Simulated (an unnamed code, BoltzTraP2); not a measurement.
# NaCoO2: band edges, effective masses and transport, part 2 of 4

How do electrons and holes move in NaCoO2? Find the band edges, their curvature and the transport coefficients against doping.

unnamed code; DFT PBEsol, scalar-relativistic, plane waves, PAW.

So far, gap on the ground-state mesh (eV): step 2 (a first look on a coarse mesh) 0.731; step 3 (relaxing cell and atoms) 1.00.

## 4. Relaxing the structure

Band edges move by tens of meV for each per cent of volume, so cell and ions are relaxed before anything is read from the bands.

Input file input.yaml:

```yaml
crystal:
  lattice:
    - [2.859991443, 2.743e-07, 0.0]
    - [-1.429995959, 2.4768251071, 0.0]
    - [0.0, 0.0, 5.3269096948]
  atoms:
    - { symbol: Na, position: [0.0, 0.0, 0.5] }
    - { symbol: Co, position: [0.0, 0.0, 0.0] }
    - { symbol: O, position: [0.3333333333, 0.6666666667, 0.1851366216] }
    - { symbol: O, position: [0.6666666667, 0.3333333333, 0.8148633784] }
kpoints:
  mp_grid: { grid: [12, 12, 6] }
hamiltonian:
  xc: pbesol
scf:
  occupations: { method: gaussian, width: 0.02 }
output:
  forces: true
  stress: true
  eigenvalues: true
  write_density: true
  write_potential: true
  elf: true
  volumetric_format: npy
relax:
  adjacent_minimum: "off"
  f_tol: 0.005
  max_steps: 80
  cell: { stress_tol: 0.05 }
```

Started as:

```bash
dft run input.yaml --threads 2 --pin off --max-ram 5120MiB --backend cpu --events-out ev --progress --plain --runs-dir out
```

Numbers of over 12 decimals in the logs are rounded to 6 here.

The program printed:

```text
[...]
Crystal: 4 atoms, lattice volume = 37.734 Å³
Basis set: ecut = 420 eV, 737 PW (Γ), exchange–correlation on 40×40×72 points (8 copies of the dense FFT grid, shifted against one another)
Bands: 23, of which v1, the nominal top of the filled ones, is band 19 counted from 1 (18 counted from 0)
Symmetry: 12 space group operations
[...]
k-points: 100 of 864
[...]
SCF iter   1: F=—  HF=-7690.725453 eV  |F-HF|=—  |Δ(HF+E_count)|=         —  Δρ=1.82e-2  dr2=9.45e-2  ethr=1.77e-3  ⟨swp⟩=5.2  Hψ=8889  notcnv=0
[...]
SCF iter   7: F=-7690.700275 eV  HF=-7690.700275 eV  |F-HF|=6.99e-10  |Δ(HF+E_count)|=   2.29e-7  Δρ=8.42e-6  dr2=1.67e-8  ethr=2.63e-10  ⟨swp⟩=9.3  Hψ=16067  notcnv=0
SCF 1 converged in 7 iterations: F = -7690.700275 eV  dr2 = 1.67e-8
[...]
relax step   1: F+E_penalty+E_count = -7690.70027502 eV  Δ(F+E_penalty+E_count) = +0.000e0 eV  max|allowed force component| = 5.609e-3 eV/Å  Δτ_max = 0.0000 Å  P = +0.016 GPa  Ω = 37.734 Å³  (7 SCF iters, dr2 threshold 1.00e-7 eV, accepted)
Crystal: 4 atoms, lattice volume = 37.739 Å³
[...]
SCF iter   6: F=-7690.700256 eV  HF=-7690.700256 eV  |F-HF|=1.55e-11  |Δ(HF+E_count)|=  6.79e-10  Δρ=4.08e-7  dr2=3.31e-11  ethr=5.17e-12  ⟨swp⟩=5.6  Hψ=12299  notcnv=0
SCF 2 converged in 6 iterations: F = -7690.700256 eV  dr2 = 3.31e-11
relax step   2: F+E_penalty+E_count = -7690.70025561 eV  Δ(F+E_penalty+E_count) = +1.941e-5 eV  max|allowed force component| = 2.307e-3 eV/Å  Δτ_max = 0.0002 Å  P = +0.007 GPa  Ω = 37.739 Å³  energy of the carried Pulay correction = -2.291e-5 eV  (6 SCF iters, accepted)
[...]
SCF iter   1: F=—  HF=-7690.700306 eV  |F-HF|=—  |Δ(HF+E_count)|=         —  Δρ=3.73e-6  dr2=1.56e-9  ethr=5.74e-8  ⟨swp⟩=3.1  Hψ=15582  notcnv=0
eigensolver tolerance schedule: the retry pair's looser diagonalisation over-reported the residual by 13991.93 of it (diagonalisation noise at 0.35 of the residual, at the tolerance the schedule requests for it); recorded, not acted on — ethr = c·dr2/N_el stays at c = 1.0e-1
SCF iter   2: F=—  HF=-7690.700280 eV  |F-HF|=—  |Δ(HF+E_count)|=   2.56e-5  Δρ=2.79e-6  dr2=1.53e-9  ethr=4.10e-12  ⟨swp⟩=3.2  Hψ=5725  notcnv=0
[...]
SCF iter   6: F=-7690.700280 eV  HF=-7690.700280 eV  |F-HF|=4.55e-12  |Δ(HF+E_count)|=  4.64e-11  Δρ=7.20e-8  dr2=7.06e-13  ethr=1.00e-12  ⟨swp⟩=5.9  Hψ=10030  notcnv=0
SCF 3 converged in 6 iterations: F = -7690.700280 eV  dr2 = 7.06e-13
relax step   3: F+E_penalty+E_count = -7690.70028014 eV  Δ(F+E_penalty+E_count) = -2.453e-5 eV  max|allowed force component| = 2.312e-3 eV/Å  Δτ_max = 0.0000 Å  P = +0.008 GPa  Ω = 37.739 Å³  stress off target by 2.65e-2 GPa  SCF on the basis re-selected at this cell (its energy is not comparable with the rows above)  (6 SCF iters)
basis re-selected at this cell: Δ(F+E_penalty+E_count) = -2.453e-5 eV, ΔP = +0.001 GPa vs the last step (what re-selecting the basis moved, of the pressure what is left beyond the Pulay correction that the steps carried, after the strain that the cell walked since its last selection, with what the two solves' SCF thresholds leave and, on support functions, any second-order correction that the steps lacked; it is no m [...]
SCF converged after 6 iterations
Free energy (F): -7690.700280 eV
[...]
Internal energy: -7690.700280 eV  (E = F + TS)
E sigma→0 (E₀):  -7690.700280 eV
Fermi energy:    11.367038 eV
[...]
--- Forces (eV/Å), atoms counted from 1 ---
  atom   1  Na    -0.00000000     0.00000000     0.00000000
  atom   2  Co    -0.00000000    -0.00000000     0.00000000
  atom   3  O     -0.00000000     0.00000000    -0.00231199
  atom   4  O      0.00000000    -0.00000000     0.00231199
  max |Σ_I F_I| component: 1.39e-17 eV/Å
--- Stress (GPa, compression-positive) ---
       -0.001728       0.000000      -0.000000
        0.000000      -0.001728       0.000000
       -0.000000       0.000000       0.026506
  P = ⅓ Tr σ = 0.0077 GPa (0.077 kbar)
--- Band table (eV; the first three rows and the last of 100) ---
  k-point 0: bands = [... 15 lower, 8.6878, 9.7444, 9.7444, 10.5500, 12.9844, 12.9844, 14.2561, 18.9090]
  k-point 1: bands = [... 15 lower, 8.6768, 9.7450, 9.7450, 10.6354, 12.9936, 12.9936, 14.5629, 18.7508]
  k-point 2: bands = [... 15 lower, 8.6555, 9.7464, 9.7464, 10.7553, 13.0120, 13.0120, 15.2943, 18.2164]
  k-point 99: bands = [... 15 lower, 6.6814, 9.9880, 10.6744, 10.6744, 12.4201, 12.4201, 19.3971, 19.3971]
--- Relaxed structure (2 steps of the walk, 2 accepted, 1 SCFs on fresh bases) ---
[...]
cell:  # Å, volume = 37.7390 Å³
    - [2.860307, 2.7430091013221653e-7, 0]
    - [-1.430154, 2.477098, 0]
    - [0, 0, 5.326408]
  atoms:
    - { symbol: Na, position: [0, 0, 0.500000] }
    - { symbol: Co, position: [0, 0, 0] }
    - { symbol: O, position: [0.333333, 0.666667, 0.185095] }
    - { symbol: O, position: [0.666667, 0.333333, 0.814905] }
```

Run time: 7 s. Hardware: 2 threads of Intel Xeon Platinum 8488C (Sapphire Rapids), shared host; peak memory 0.46 GiB.

Little changed from the start: no atom moved by 0.005 Å and no cell edge by 0.1 %.

Numbers from this step:

| Quantity | Value |
| --- | --- |
| free energy | -7690.7003 eV |
| pressure | 0.007683 GPa |
| energy per atom | -1922.6751 eV |
| volume per atom | 9.435 Å³ |
| VBM k | 0, 0.1667, -0.5 |
| CBM k | 0, 0.25, 0.3333 |
| gap on the ground-state mesh | 0.9067 eV |
| direct gap on the ground-state mesh | 0.9336 eV |

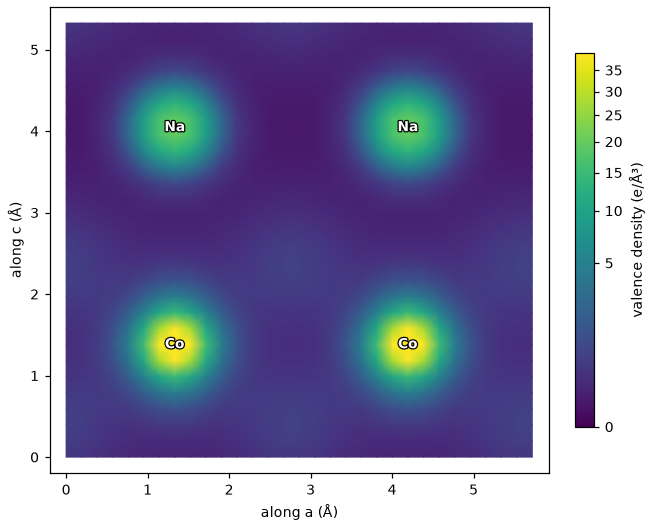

Valence density in the ac plane at fractional y = 0.000, with atoms of Na and Co within 0.2 Å of it. It is the smooth field of the valence electrons, not physical close to the nuclei. The map starts off the cell's origin, so that atoms lie inside it. The colour scale is stretched toward low values.

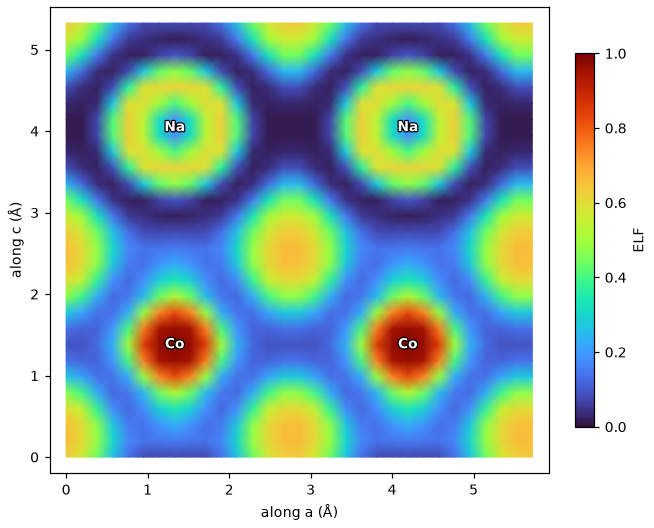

ELF in the ac plane at fractional y = 0.000, with atoms of Na and Co within 0.2 Å of it. It is the smooth field of the valence electrons, not physical close to the nuclei. The map starts off the cell's origin, so that atoms lie inside it.

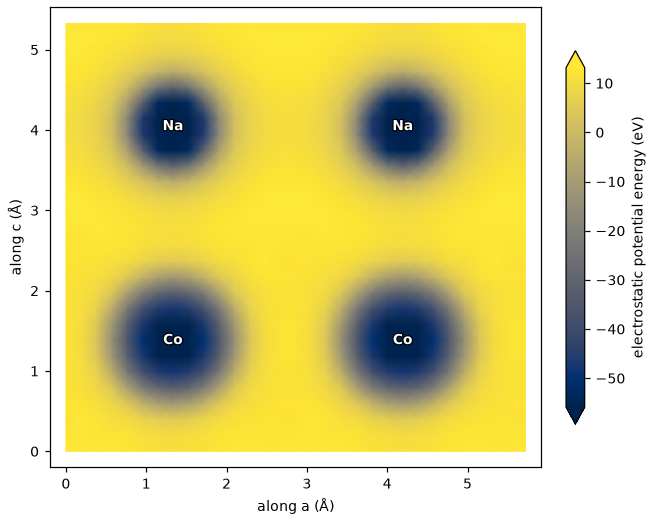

Electrostatic potential energy in the ac plane at fractional y = 0.000, with atoms of Na and Co within 0.2 Å of it. With pseudopotentials it is smooth inside the atoms' cores, unlike the true potential. The map starts off the cell's origin, so that atoms lie inside it.

## 5. Tighter thresholds

The runs that follow take small differences, which need a base closer to rest than an ordinary relaxation gives.

Input file input.yaml:

```yaml
crystal:
  lattice:
    - [2.8603065782, 2.743e-07, 0.0]
    - [-1.4301535267, 2.4770980222, 0.0]
    - [0.0, 0.0, 5.3264081737]
  atoms:
    - { symbol: Na, position: [0.0, 0.0, 0.5] }
    - { symbol: Co, position: [0.0, 0.0, 0.0] }
    - { symbol: O, position: [0.3333333333, 0.6666666667, 0.1850954551] }
    - { symbol: O, position: [0.6666666667, 0.3333333333, 0.8149045449] }
kpoints:
  mp_grid: { grid: [12, 12, 6] }
hamiltonian:
  xc: pbesol
scf:
  occupations: { method: fixed }
output:
  forces: true
  stress: true
  eigenvalues: true
relax:
  adjacent_minimum: "off"
  f_tol: 0.001
  max_steps: 60
  cell: { stress_tol: 0.01 }
```

The program printed:

```text
[...]
Crystal: 4 atoms, lattice volume = 37.739 Å³
Basis set: ecut = 420 eV, 737 PW (Γ), exchange–correlation on 40×40×72 points (8 copies of the dense FFT grid, shifted against one another)
Bands: 23, of which v1, the nominal top of the filled ones, is band 19 counted from 1 (18 counted from 0)
Symmetry: 12 space group operations
[...]
k-points: 100 of 864
[...]
--- Relaxed structure (4 steps of the walk, 4 accepted, 2 SCFs on fresh bases) ---
[...]
cell:  # Å, volume = 37.7440 Å³
    - [2.860323, 2.7432997434664226e-7, 0]
    - [-1.430162, 2.477112, 0]
    - [0, 0, 5.327059]
  atoms:
    - { symbol: Na, position: [0, 0, 0.5] }
    - { symbol: Co, position: [0, 0, 0.0] }
    - { symbol: O, position: [0.333333, 0.666667, 0.185060] }
    - { symbol: O, position: [0.666667, 0.333333, 0.814940] }
[key lines of the parts left out:]
SCF converged after 7 iterations
Free energy (F): -7690.700304 eV
Fermi energy:    10.912549 eV
P = ⅓ Tr σ = -0.0009 GPa (-0.009 kbar)
```

Wall time 11 s (2 threads); peak memory 0.42 GiB; 20 s of CPU time.

Little changed from the start: no atom moved by 0.005 Å and no cell edge by 0.1 %.

This step gave:

- pressure: -8.90e-4 GPa
- volume per atom: 9.436 Å³
- gap on the ground-state mesh: 0.9065 eV
- direct gap on the ground-state mesh: 0.9335 eV

## 6. Band mesh and path

A mesh of 18×18×10 points at fixed density shows where the extrema lie and feeds the interpolation.

Input file input.yaml:

```yaml
crystal:
  lattice:
    - [2.8603227431, 2.743e-07, 0.0]
    - [-1.4301616091, 2.4771120214, 0.0]
    - [0.0, 0.0, 5.3270592063]
  atoms:
    - { symbol: Na, position: [0.0, 0.0, 0.5] }
    - { symbol: Co, position: [0.0, 0.0, 0.0] }
    - { symbol: O, position: [0.3333333333, 0.6666666667, 0.1850604955] }
    - { symbol: O, position: [0.6666666667, 0.3333333333, 0.8149395045] }
kpoints:
  mp_grid: { grid: [12, 12, 6] }
  band_path:
    path:
      - [[0.0, 0.0, 0.0], [0.5, 0.0, 0.0], [0.33333333, 0.33333333, 0.0], [0.0, 0.0, 0.0], [0.0, 0.0, 0.5], [0.5, 0.0, 0.5], [0.33333333, 0.33333333, 0.5], [0.0, 0.0, 0.5]]
      - [[0.5, 0.0, 0.5], [0.5, 0.0, 0.0]]
      - [[0.33333333, 0.33333333, 0.5], [0.33333333, 0.33333333, 0.0]]
    npoints: 8
hamiltonian:
  xc: pbesol
scf:
  occupations: { method: gaussian, width: 0.01 }
  n_extra_bands: 10
output:
  eigenvalues: true
  boltztrap: { nscf_kmesh: [18, 18, 10] }
checkpoint:
  read: start.run
  write: ck
  compress: false
  write_wavefunctions: false
  write_every: 100000
```

The program printed:

```text
Warning: checkpoint.read: basis.xc_grid differs: saved 2, current 1 (points along each axis for each point of the dense box; where the key is left out runs that use forces, runs that use the stress, dielectric runs by a finite field, finite-displacement phonons, runs of phonons.displacement_patterns under a GGA or a meta-GGA, phonons by method: dfpt, dielectric runs by the response, runs on support functions, runs on [...]
[...]
Crystal: 4 atoms, lattice volume = 37.744 Å³
Basis set: ecut = 420 eV, 737 PW (Γ)
Bands: 29, of which v1, the nominal top of the filled ones, is band 19 counted from 1 (18 counted from 0)
Symmetry: 12 space group operations
[...]
k-points: 100 of 864
[...]
SCF iter   2: F=-7690.700359 eV  HF=-7690.700359 eV  |F-HF|=8.99e-10  |Δ(HF+E_count)|=   1.70e-8  Δρ=1.75e-6  dr2=4.07e-10  ethr=7.13e-12  ⟨swp⟩=3.9  Hψ=8415  notcnv=0
SCF 1 converged in 2 iterations: F = -7690.700359 eV  dr2 = 4.07e-10
[...]
NSCF: frozen V_eff on 75 k-points
[...]
SCF converged after 2 iterations
Free energy (F): -7690.700359 eV
[...]
Internal energy: -7690.700359 eV  (E = F + TS)
E sigma→0 (E₀):  -7690.700359 eV
Fermi energy:    11.365820 eV
[...]
--- Band table (eV; the first three rows and the last of 100) ---
  k-point 0: bands = [... 15 lower, 8.6866, 9.7432, 9.7432, 10.5490, 12.9835, 12.9835, 14.2522, 18.9071, ... 6 higher]
  k-point 1: bands = [... 15 lower, 8.6756, 9.7438, 9.7438, 10.6344, 12.9927, 12.9927, 14.5589, 18.7487, ... 6 higher]
  k-point 2: bands = [... 15 lower, 8.6543, 9.7451, 9.7451, 10.7543, 13.0111, 13.0111, 15.2900, 18.2140, ... 6 higher]
  k-point 99: bands = [... 15 lower, 6.6803, 9.9867, 10.6732, 10.6732, 12.4189, 12.4189, 19.3932, 19.3932, ... 6 higher]
```

It took 5.7 s on 2 threads; peak memory 0.47 GiB.

This step gave:

```
free energy : -7690.7004 eV
```

Electronic bands along the path, in eV, zero at the Fermi level of the run; v1 is the highest filled band, c1 the lowest empty one:

| point | v4 | v3 | v2 | v1 | c1 | c2 | c3 |
| --- | --- | --- | --- | --- | --- | --- | --- |
| Γ | -2.68 | -1.62 | -1.62 | -0.82 | 1.62 | 1.62 | 2.89 |
| M | -4.11 | -1.61 | -1.02 | -0.72 | 1.15 | 1.54 | 7.03 |
| K | -4.47 | -1.40 | -0.66 | -0.66 | 0.91 | 0.91 | 8.34 |
| Γ | -2.68 | -1.62 | -1.62 | -0.82 | 1.62 | 1.62 | 2.89 |
| A | -2.72 | -1.62 | -1.62 | -0.57 | 1.66 | 1.66 | 4.44 |
| L | -3.94 | -1.62 | -1.02 | -0.74 | 1.18 | 1.53 | 6.97 |
| H | -4.69 | -1.38 | -0.69 | -0.69 | 1.05 | 1.05 | 8.03 |
| A | -2.72 | -1.62 | -1.62 | -0.57 | 1.66 | 1.66 | 4.44 |
| jump to L | -3.94 | -1.62 | -1.02 | -0.74 | 1.18 | 1.53 | 6.97 |
| M | -4.11 | -1.61 | -1.02 | -0.72 | 1.15 | 1.54 | 7.03 |
| jump to H | -4.69 | -1.38 | -0.69 | -0.69 | 1.05 | 1.05 | 8.03 |
| K | -4.47 | -1.40 | -0.66 | -0.66 | 0.91 | 0.91 | 8.34 |

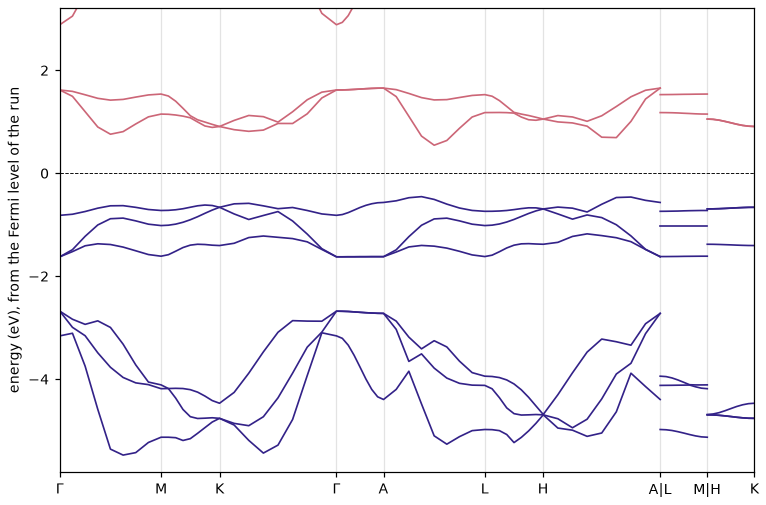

Electronic bands along the path; lines of filled and empty bands in two colours.

The path shows an indirect gap of 1.00 eV (valence top between A and L, conduction bottom between A and L). The least direct gap is 1.05 eV.

## 7. Locating the extrema

An extremum need not lie on a mesh point. Small steps around each candidate give slope and curvature, and a Newton step moves towards the true extremum.

input.yaml, the sections that differ from step 6:

```yaml
kpoints:
  mp_grid: { grid: [12, 12, 6] }
output:
  eigenvalues: true
  eigenstates:
    kpoints:
      - [0.0, 0.277777778, 0.3]
      - [0.026847109, 0.264354221, 0.3]
      - [3.0e-09, 0.301028055, 0.3]
      - [0.0, 0.277777778, 0.35]
      - [0.018983774, 0.284726318, 0.3]
      - [0.018983771, 0.251845462, 0.3]
      - [0.018983773, 0.26828589, 0.335355339]
      - [0.018983773, 0.26828589, 0.264644661]
      [... 49 more points cut here ...]
# crystal, hamiltonian, scf, checkpoint: as in step 6
```

The program printed:

```text
[...]
Crystal: 4 atoms, lattice volume = 37.744 Å³
Basis set: ecut = 420 eV, 737 PW (Γ)
Bands: 29, of which v1, the nominal top of the filled ones, is band 19 counted from 1 (18 counted from 0)
Symmetry: 12 space group operations
[...]
k-points: 100 of 864
[...]
SCF iter   2: F=-7690.700359 eV  HF=-7690.700359 eV  |F-HF|=8.99e-10  |Δ(HF+E_count)|=   1.70e-8  Δρ=1.75e-6  dr2=4.07e-10  ethr=7.13e-12  ⟨swp⟩=3.9  Hψ=8415  notcnv=0
SCF 1 converged in 2 iterations: F = -7690.700359 eV  dr2 = 4.07e-10
[...]
SCF converged after 2 iterations
Free energy (F): -7690.700359 eV
[...]
Internal energy: -7690.700359 eV  (E = F + TS)
E sigma→0 (E₀):  -7690.700359 eV
Fermi energy:    11.365820 eV
[...]
--- Band table (eV; the first three rows and the last of 100) ---
  k-point 0: bands = [... 15 lower, 8.6866, 9.7432, 9.7432, 10.5490, 12.9835, 12.9835, 14.2522, 18.9071, ... 6 higher]
  k-point 1: bands = [... 15 lower, 8.6756, 9.7438, 9.7438, 10.6344, 12.9927, 12.9927, 14.5589, 18.7487, ... 6 higher]
  k-point 2: bands = [... 15 lower, 8.6543, 9.7451, 9.7451, 10.7543, 13.0111, 13.0111, 15.2900, 18.2140, ... 6 higher]
  k-point 99: bands = [... 15 lower, 6.6803, 9.9867, 10.6732, 10.6732, 12.4189, 12.4189, 19.3932, 19.3932, ... 6 higher]
```

Wall time 2.2 s (2 threads); peak memory 0.4 GiB.

## 8. Locating the extrema

input.yaml, the sections that differ from step 7:

```yaml
output:
  eigenvalues: true
  eigenstates:
    kpoints:
      - [0.0, 0.264878599, 0.332951234]
      - [0.008949036, 0.26040408, 0.332951234]
      - [1.0e-09, 0.272628691, 0.332951234]
      - [0.0, 0.264878599, 0.349617901]
      - [0.006327925, 0.267194779, 0.332951234]
      - [0.006327924, 0.256234493, 0.332951234]
      - [0.006327924, 0.261714636, 0.344736347]
      - [0.006327924, 0.261714636, 0.321166121]
      [... 49 more points cut here ...]
# crystal, kpoints, hamiltonian, scf, checkpoint: as in step 7
```

The program printed:

```text
[...]
Crystal: 4 atoms, lattice volume = 37.744 Å³
Basis set: ecut = 420 eV, 737 PW (Γ)
Bands: 29, of which v1, the nominal top of the filled ones, is band 19 counted from 1 (18 counted from 0)
Symmetry: 12 space group operations
[...]
k-points: 100 of 864
[...]
--- Band table (eV; the first three rows and the last of 100) ---
  k-point 0: bands = [... 15 lower, 8.6866, 9.7432, 9.7432, 10.5490, 12.9835, 12.9835, 14.2522, 18.9071, ... 6 higher]
  k-point 1: bands = [... 15 lower, 8.6756, 9.7438, 9.7438, 10.6344, 12.9927, 12.9927, 14.5589, 18.7487, ... 6 higher]
  k-point 2: bands = [... 15 lower, 8.6543, 9.7451, 9.7451, 10.7543, 13.0111, 13.0111, 15.2900, 18.2140, ... 6 higher]
  k-point 99: bands = [... 15 lower, 6.6803, 9.9867, 10.6732, 10.6732, 12.4189, 12.4189, 19.3932, 19.3932, ... 6 higher]
[key lines of the parts left out:]
SCF converged after 2 iterations
Free energy (F): -7690.700359 eV
Fermi energy:    11.365820 eV
```

The job ended after 2.5 s (2 threads; peak memory 0.43 GiB; 4.8 s of CPU time).

(Part 2 of 4 ends here.)

[Launcher and loader lines and one remark on files are left out of these logs.]

[Logs are printed without paths, hosts, clocks, repeated set-up lines and the standing remarks that a program may print on its own settings, such as how far it seeks lower states.]

[Hosts, paths, dates, database ids (printed as entryN), source tags and the programs' standing remarks are cut or masked in the printed files.]
